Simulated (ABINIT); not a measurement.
# Completion of the band sum in GW: SnS2 (Berndtite-2T)

Can a closure trick stand in for empty bands in GW on SnS2 (Berndtite-2T)?

Method: PBE and many-body steps on it, plane waves, in ABINIT 10.8.3.

The database entry behind the starting cell differs from later determinations by our own check (c about 0.5 % short), so it need not match the best structure at ambient conditions.

### Step 1. Starting point

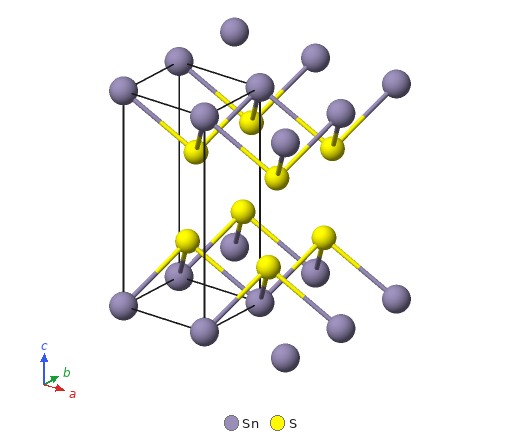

Start, viewed slightly off an axis; tin purple, sulfur yellow. 2×2×1 cells are drawn. Bonds to atoms that aren't drawn are left out. Some periodic images of atoms are drawn too.

The cell and positions come from the Crystallography Open Database and are kept as given unless a step says otherwise.

### Step 2. Empty states on the mesh, 3×3×4 mesh, 221 bands

This step: ABINIT 10.8.3; DFT, PBE, plane waves, norm-conserving pseudopotentials.

The sums over transitions need many empty states on a uniform mesh; this step solves for them.

File run.abi:

```
acell 3*1.0 Angstrom
rprim 
  3.639000000016 -0.000000000004 0.000000000000
  -1.819500000005 3.151466444388 0.000000000000
  0.000000000000 0.000000000000 5.868000000000
ntypat 2
znucl 50 16
natom 3
typat 1 2 2
xred 
  0.000000000000 0.000000000000 0.000000000000
  0.333333333333 0.666666666667 0.250000000000
  0.666666666667 0.333333333333 0.750000000000
pp_dirpath "pseudos"
pseudos "Sn.upf, S.upf"
ecut 32
ngkpt 3 3 4
nshiftk 1
shiftk 0 0 0
kptopt 1
chksymbreak 0
irdden 1
istwfk *1
nband 221
prtvol 0
optdriver 6
gwr_task "HDIAGO"
paral_kgb 0
occopt 1
indata_prefix "in"
outdata_prefix "out"
tmpdata_prefix "tmp"
```

Command:

```sh
$ OMP_NUM_THREADS=1 mpirun -n 8 abinit run.abi > log
```

Output:

```text
.Version 10.8.3 of ABINIT. v10.8.2 released Aug 2026.

 Symmetries : space group P-3 m 1 (#164); Bravais hP (primitive hexag.)
[... echo of the input left out ...]
== DATASET  1 ==================================================================
-   mpi_nproc: 8, omp_nthreads: 1 (-1 if OMP is not activated)

--- !DatasetInfo
iteration_state: {dtset: 1, }
dimensions: {natom: 3, nkpt: 10, mband: 221, nsppol: 1, nspinor: 1, nspden: 1, mpw: 3959, }
cutoff_energies: {ecut:  32.0, pawecutdg:  -1.0, }
[...]
Indirect band gap semiconductor
 Fundamental gap:     1.719 (eV)
   VBM:     3.772 (eV) at k: [ 0.0000E+00,  0.0000E+00,  0.0000E+00]
   CBM:     5.492 (eV) at k: [-3.3333E-01,  0.0000E+00,  2.5000E-01]
 Direct gap:         1.952 (eV) at k: [ 0.0000E+00,  0.0000E+00,  0.0000E+00]

== END DATASET(S) ==============================================================
================================================================================

 -outvars: echo values of variables after computation  --------
           etotal      0.0000000000E+00
            nband         221
             nkpt          10
          spgroup         164
 [... the other variables as echoed above ...]

 Calculation completed.
```

Wall time 55 s (8 MPI ranks of Intel Xeon 6975P-C (Granite Rapids), shared host); peak memory 7.2 GiB; 7.3 min of CPU time.

Numbers from this step:

```
gap                                                           : 1.719 eV
k of the valence top                                          : 0, 0, 0
k of the conduction bottom                                    : -0.3333, 0, 0.25
least direct gap                                              : 1.952 eV
k points computed                                             : 10
lowest point of the top converged band, above the valence top : 108.6250 eV
```

On this mesh the gap is 1.719 eV.

The density comes from a self-consistent run that is not shown.

### Step 3. Screening, 3×3×4 mesh, 213 bands, screening to 190.5 eV

The RPA dielectric matrix is built and inverted for each q.

This step: RPA screening on PBE, plane waves, norm-conserving pseudopotentials.

run.abi: that of step 2 with these lines changed.

```diff
@@ -21,10 +21,11 @@
 chksymbreak 0
-irdden 1
 istwfk *1
-nband 221
-prtvol 0
-optdriver 6
-gwr_task "HDIAGO"
-paral_kgb 0
 occopt 1
+irdwfk 1
+optdriver 3
+nband 213
+ecuteps 7
+inclvkb 2
+awtr 1
+symchi 1
 indata_prefix "in"
```

Output:

```text
.Version 10.8.3 of ABINIT. v10.8.2 released Aug 2026.

 Symmetries : space group P-3 m 1 (#164); Bravais hP (primitive hexag.)
[... echo of the input left out ...]
== DATASET  1 ==================================================================
-   mpi_nproc: 8, omp_nthreads: 1 (-1 if OMP is not activated)

--- !DatasetInfo
iteration_state: {dtset: 1, }
dimensions: {natom: 3, nkpt: 10, mband: 213, nsppol: 1, nspinor: 1, nspden: 1, mpw: 3959, }
cutoff_energies: {ecut:  32.0, pawecutdg:  -1.0, }
electrons: {nelect:   2.60000000E+01, charge:   0.00000000E+00, occopt:   1.00000000E+00, tsmear:   1.00000000E-02, }

 SCREENING: Calculation of the susceptibility and dielectric matrices

 Based on a program developped by R.W. Godby, V. Olevano, G. Onida, and L. Reining.
 Incorporated in ABINIT by V. Olevano, G.-M. Rignanese, and M. Torrent.
.Using double precision arithmetic ; gwpc =  8

[... cell and pseudopotentials left out ...]
--------------------------------------------------------------------------------

 ==== K-mesh for the wavefunctions ====
 Number of points in the irreducible wedge :    10
[... list of points left out ...]
 Together with 12 symmetry operations and time-reversal symmetry
 yields    36 points in the full Brillouin Zone.

 ==== Q-mesh for the screening function ====
 Number of points in the irreducible wedge :    10
[... list of points left out ...]
 Together with 12 symmetry operations and time-reversal symmetry
 yields    36 points in the full Brillouin Zone.

 setmesh: FFT mesh size selected  =    24x   24x   45
          total number of points  =        25920

 vcoul_init : cutoff-mode = AUXILIARY_FUNCTION
 q-points for optical limit:   1
     1)      0.000010    0.000020    0.000030

- screening: taking advantage of time-reversal symmetry
- Maximum band index for partially occupied states nbvw = 13
- Remaining bands to be divided among processors   nbcw = 200
- Number of bands treated by each node ~25

 Number of electrons calculated from density =   26.0000; Expected =   26.0000
 average of density, n =  0.057252
 r_s =    1.6096
 omega_plasma =   23.0808 [eV]

 calculating chi0 at frequencies [eV] :
  1    0.000000E+00    0.000000E+00
  2    0.000000E+00    2.308084E+01

--------------------------------------------------------------------------------
  q-point number  1        q = ( 0.000000, 0.000000, 0.000000) [r.l.u.]
--------------------------------------------------------------------------------
[... chi0 elements left out ...]
 For q-point:  0.000010 0.000020 0.000030
  dielectric constant =  10.8647
  dielectric constant without local fields =  12.6455

  Average fulfillment of the sum rule on Im[epsilon] for q-point    1 :    101.92  [%]
[... wings left out ...]
  q-point number  2        q = ( 0.333333, 0.000000, 0.000000) [r.l.u.]
--------------------------------------------------------------------------------
[... chi0 elements left out ...]
  Average fulfillment of the sum rule on Im[epsilon] for q-point    2 :    109.10  [%]

 [... 8 further q-points ...]
```

Wall time 41 s (8 MPI ranks); peak memory 2.1 GiB.

Numbers from this step:

* ε∞ with local fields, on this mesh, along the program's q direction: 10.86
* the same without local fields: 12.65
* plasma frequency: 23.08 eV
* plane waves in the screening matrix: 391

Local fields lower ε∞ by 14 %. On a Γ-centred mesh this coarse the value itself is usually too large, while a short band sum pulls it down.

### Step 4. 213 bands

The self-energy is evaluated for the states that the input lists, and the levels follow from it, in one-shot runs by the linearised quasiparticle equation.

This step: G0W0 on PBE, plane waves, norm-conserving pseudopotentials.

run.abi: that of step 3 with these lines changed.

```diff
@@ -24,8 +24,17 @@
 irdwfk 1
-optdriver 3
+optdriver 4
 nband 213
+gwcalctyp 0
+ecutsigx 32
+symsigma 1
+nkptgw 2
+kptgw 
+  0.0000000000 0.0000000000 0.0000000000
+  -0.3333333333 0.0000000000 0.2500000000
+bdgw 
+  11 15
+  12 15
 ecuteps 7
-inclvkb 2
-awtr 1
-symchi 1
+irdscr 1
+ppmodel 1
 indata_prefix "in"
```

Output:

```text
.Version 10.8.3 of ABINIT. v10.8.2 released Aug 2026.

 Symmetries : space group P-3 m 1 (#164); Bravais hP (primitive hexag.)
[... echo of the input left out ...]
== DATASET  1 ==================================================================
-   mpi_nproc: 8, omp_nthreads: 1 (-1 if OMP is not activated)

--- !DatasetInfo
iteration_state: {dtset: 1, }
dimensions: {natom: 3, nkpt: 10, mband: 213, nsppol: 1, nspinor: 1, nspden: 1, mpw: 3959, }
cutoff_energies: {ecut:  32.0, pawecutdg:  -1.0, }
electrons: {nelect:   2.60000000E+01, charge:   0.00000000E+00, occopt:   1.00000000E+00, tsmear:   1.00000000E-02, }

 SIGMA: Calculation of the GW corrections

 Based on a program developped by R.W. Godby, V. Olevano, G. Onida, and L. Reining.
 Incorporated in ABINIT by V. Olevano, G.-M. Rignanese, and M. Torrent.
.Using double precision arithmetic ; gwpc =  8

[... cell and pseudopotentials left out ...]
--------------------------------------------------------------------------------

 ==== K-mesh for the wavefunctions ====
 Number of points in the irreducible wedge :    10
[... list of points left out ...]
 Together with 12 symmetry operations and time-reversal symmetry
 yields    36 points in the full Brillouin Zone.

 ==== Q-mesh for screening function ====
 Number of points in the irreducible wedge :    10
[... list of points left out ...]
 Together with 12 symmetry operations and time-reversal symmetry
 yields    36 points in the full Brillouin Zone.

 vcoul_init : cutoff-mode = AUXILIARY_FUNCTION
 q-points for optical limit:   1
     1)      0.000010    0.000020    0.000030
 setmesh: FFT mesh size selected  =    32x   32x   60
          total number of points  =        61440

 Number of electrons calculated from density =   26.0000; Expected =   26.0000
 average of density, n =  0.057252
 r_s =    1.6096
 omega_plasma =   23.0808 [eV]

 === KS Band Gaps ===
  >>>> For spin  1
   Minimum direct gap =   1.9522 [eV], located at k-point      :   0.0000  0.0000  0.0000
   Fundamental gap    =   1.7195 [eV], Top of valence bands at :   0.0000  0.0000  0.0000
                                       Bottom of conduction at :  -0.3333  0.0000  0.2500
 SIGMA fundamental parameters:
 PLASMON POLE MODEL  1
 number of plane-waves for SigmaX                 3959
 number of plane-waves for SigmaC and W            391
 number of plane-waves for wavefunctions          3959
 number of bands                                   213
 number of independent spin polarizations            1
 number of spinorial components                      1
 number of k-points in IBZ                          10
 number of q-points in IBZ                          10
 number of symmetry operations                      12
 number of k-points in BZ                           36
 number of q-points in BZ                           36
 number of frequencies for dSigma/dE                 9
 frequency step for dSigma/dE [eV]                0.25
 number of omega for Sigma on real axis              0
 max omega for Sigma on real axis  [eV]           0.00
 zcut for avoiding poles [eV]                     0.10

 EPSILON^-1 parameters (SCR file):
 dimension of the eps^-1 matrix on file            391
 dimension of the eps^-1 matrix used               391
 number of plane-waves for wavefunctions          3959
 number of bands                                   213
 number of q-points in IBZ                          10
 number of frequencies                               2
 number of real frequencies                          1
 number of imag frequencies                          1

 matrix elements of self-energy operator (all in [eV])

 Perturbative Calculation

--- !SelfEnergy_ee
iteration_state: {dtset: 1, }
kpoint     : [   0.000,    0.000,    0.000, ]
spin       : 1
KS_gap     :    1.952
QP_gap     :    2.803
Delta_QP_KS:    0.851
data: !SigmaeeData |
     Band     E0 <VxcDFT>   SigX SigC(E0)      Z dSigC/dE  Sig(E)    E-E0       E
       11   3.379 -13.526 -15.810   1.731   0.772  -0.295 -13.953  -0.427   2.952
       12   3.379 -13.526 -15.810   1.731   0.772  -0.295 -13.953  -0.427   2.952
       13   3.772 -13.461 -15.650   1.439   0.778  -0.286 -14.045  -0.584   3.188
       14   5.724 -12.663  -8.908  -3.421   0.799  -0.251 -12.396   0.267   5.991
       15   7.427 -10.581  -6.348  -3.995   0.808  -0.237 -10.389   0.192   7.619

--- !SelfEnergy_ee
iteration_state: {dtset: 1, }
kpoint     : [  -0.333,    0.000,    0.250, ]
spin       : 1
KS_gap     :    2.143
QP_gap     :    2.900
Delta_QP_KS:    0.757
data: !SigmaeeData |
     Band     E0 <VxcDFT>   SigX SigC(E0)      Z dSigC/dE  Sig(E)    E-E0       E
       12   2.933 -12.888 -15.489   1.796   0.777  -0.288 -13.513  -0.625   2.308
       13   3.349 -13.386 -15.685   1.688   0.773  -0.293 -13.859  -0.472   2.876
       14   5.492 -12.269  -8.680  -3.232   0.799  -0.252 -11.985   0.285   5.776
       15   8.679 -10.888  -6.464  -4.116   0.804  -0.244 -10.641   0.248   8.927

== END DATASET(S) ==============================================================
================================================================================

 -outvars: echo values of variables after computation  --------
           etotal      0.0000000000E+00
            nband         213
             nkpt          10
          spgroup         164
 [... the other variables as echoed above ...]

 Calculation completed.
```

It took 21 s on 8 MPI ranks; peak memory 2.4 GiB; 2.8 min of CPU time.

Numbers from this step:

```
G0W0 gap on the points computed              : 2.588 eV
starting gap on the mesh                     : 1.719 eV
k of the valence top                         : 0, 0, 0
k of the conduction bottom                   : -0.3333, 0, 0.25
Z at the valence top                         : 0.778
Z at the conduction bottom                   : 0.799
least direct G0W0 gap on the computed points : 2.803 eV
```

The gap on the mesh goes from 1.72 eV to 2.59 eV, a correction of +0.87 eV.

### Step 5. Screening, 3×3×4 mesh, 30 bands, screening to 190.5 eV

This step: RPA screening on PBE, plane waves, norm-conserving pseudopotentials.

run.abi: that of step 4 with these lines changed.

```diff
@@ -24,17 +24,8 @@
 irdwfk 1
-optdriver 4
-nband 213
-gwcalctyp 0
-ecutsigx 32
-symsigma 1
-nkptgw 2
-kptgw 
-  0.0000000000 0.0000000000 0.0000000000
-  -0.3333333333 0.0000000000 0.2500000000
-bdgw 
-  11 15
-  12 15
+optdriver 3
+nband 30
 ecuteps 7
-irdscr 1
-ppmodel 1
+inclvkb 2
+awtr 1
+symchi 1
 indata_prefix "in"
```

Output:

```text
.Version 10.8.3 of ABINIT. v10.8.2 released Aug 2026.

 Symmetries : space group P-3 m 1 (#164); Bravais hP (primitive hexag.)
[... echo of the input left out ...]
== DATASET  1 ==================================================================
-   mpi_nproc: 8, omp_nthreads: 1 (-1 if OMP is not activated)

--- !DatasetInfo
iteration_state: {dtset: 1, }
dimensions: {natom: 3, nkpt: 10, mband: 30, nsppol: 1, nspinor: 1, nspden: 1, mpw: 3959, }
cutoff_energies: {ecut:  32.0, pawecutdg:  -1.0, }
electrons: {nelect:   2.60000000E+01, charge:   0.00000000E+00, occopt:   1.00000000E+00, tsmear:   1.00000000E-02, }

 SCREENING: Calculation of the susceptibility and dielectric matrices

 Based on a program developped by R.W. Godby, V. Olevano, G. Onida, and L. Reining.
 Incorporated in ABINIT by V. Olevano, G.-M. Rignanese, and M. Torrent.
.Using double precision arithmetic ; gwpc =  8

[... cell and pseudopotentials left out ...]
--------------------------------------------------------------------------------

 ==== K-mesh for the wavefunctions ====
 Number of points in the irreducible wedge :    10
[... list of points left out ...]
 Together with 12 symmetry operations and time-reversal symmetry
 yields    36 points in the full Brillouin Zone.

 ==== Q-mesh for the screening function ====
 Number of points in the irreducible wedge :    10
[... list of points left out ...]
 Together with 12 symmetry operations and time-reversal symmetry
 yields    36 points in the full Brillouin Zone.

 setmesh: FFT mesh size selected  =    24x   24x   45
          total number of points  =        25920

 vcoul_init : cutoff-mode = AUXILIARY_FUNCTION
 q-points for optical limit:   1
     1)      0.000010    0.000020    0.000030

- screening: taking advantage of time-reversal symmetry
- Maximum band index for partially occupied states nbvw = 13
- Remaining bands to be divided among processors   nbcw = 17
- Number of bands treated by each node ~2

 Number of electrons calculated from density =   26.0000; Expected =   26.0000
 average of density, n =  0.057252
 r_s =    1.6096
 omega_plasma =   23.0808 [eV]

 calculating chi0 at frequencies [eV] :
  1    0.000000E+00    0.000000E+00
  2    0.000000E+00    2.308084E+01

--------------------------------------------------------------------------------
  q-point number  1        q = ( 0.000000, 0.000000, 0.000000) [r.l.u.]
--------------------------------------------------------------------------------
[... chi0 elements left out ...]
 For q-point:  0.000010 0.000020 0.000030
  dielectric constant =  10.6726
  dielectric constant without local fields =  12.5624

  Average fulfillment of the sum rule on Im[epsilon] for q-point    1 :     31.88  [%]
[... wings left out ...]
  q-point number  2        q = ( 0.333333, 0.000000, 0.000000) [r.l.u.]
--------------------------------------------------------------------------------
[... chi0 elements left out ...]
  Average fulfillment of the sum rule on Im[epsilon] for q-point    2 :     41.66  [%]

 [... 8 further q-points ...]
```

The job ended after 6.3 s (8 MPI ranks; peak memory 1.3 GiB).

This step gave:

```yaml
eps_infinity_with_local_fields_on_this_mesh_along_the_program_s_q_direction: 10.67
the_same_without_local_fields: 12.56
plasma_frequency: 23.08 eV
plane_waves_in_the_screening_matrix: 391
```

[end of part 1 of 2]

[Paths, hosts, dates, memory and timing lines, banners, echoed tables and standing remarks are left out of the program output.]

[Logs are printed without paths, hosts, clocks, repeated set-up lines and the standing remarks that a program may print on its own settings, such as how far it seeks lower states.]

[Runs of the session that timed out or met a known fault of the program may be left out.]

[Hosts, paths, dates, database ids (printed as entryN), source tags and the programs' standing remarks are cut or masked in the printed files.]

[G0W0 gaps are taken among the corrected bands and points alone; a level outside them can change the order at an edge.]

[Where the unnamed code stands beside ABINIT at settings called matched, ABINIT's density can come from a denser mesh and the files from another edition; pairs whose starting gaps differed by over 0.03 eV were left out, so agreement reads better than it is.]
